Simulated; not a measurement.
# HgBr₂: crystal structure

HgBr₂ (space group P3, No. 143); a = 6.989 Å and c = 6.419 Å. Cell and atoms were relaxed with PBEsol.

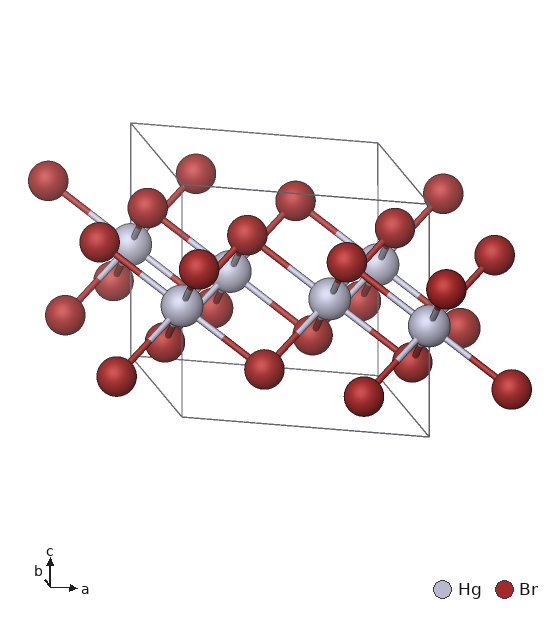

Thin lines mark the conventional cell. Atoms beyond the cell are drawn where they complete the neighbours of those inside.

**By how many Br atoms is Hg surrounded, and in which shape?** Six Br, at the corners of an octahedron, 2.81 Å away.

**And seen from Br: to which atoms is it bound?** To three Hg.

**Which formula do these two numbers give?** Each Hg has 6 bonds to Br and each Br has 3 to Hg, so there are 6/3 = 2 Br for each Hg: HgBr₂.

Whether HgBr₂ takes this structure at room conditions isn't tested here.

The run (cell relaxation, PBEsol, HgBr2, 9 atoms, k-mesh 5×5×4, cutoff 420 eV) took 3.4 min on 1 thread of Arm Neoverse V1, shared host.
